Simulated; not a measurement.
# A hop: V_O in BaZrO₃

An O vacancy in BaZrO₃ (Pm3̄m), in a supercell of 40 atoms with charge +2. A path for an O atom between two relaxed sites was found by the nudged elastic band method with three images, the highest of which climbs to the saddle (PBEsol). Points are images; the line only guides the eye.

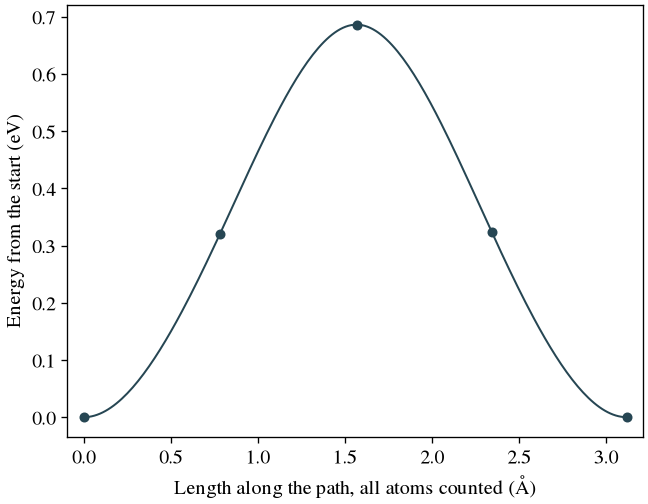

The barrier is 0.69 eV, the same both ways to within 0.01 eV. At the highest image the moving O atom is 1.92 Å from its nearest neighbour, a Zr atom, against 2.06 Å at the start. With an assumed attempt frequency of 10¹³ per second, that means about 1.2 × 10⁶ hops per second at 500 K. Charged cells stand in a uniform background.

Unless a measurement is named, the values are calculated.

Run time: 2 min on 8 threads of Arm Neoverse V1, shared host (nudged elastic band, PBEsol, Ba8Zr8O23, 39 atoms, charge +2, k-mesh 1×1×1, cutoff 420 eV).
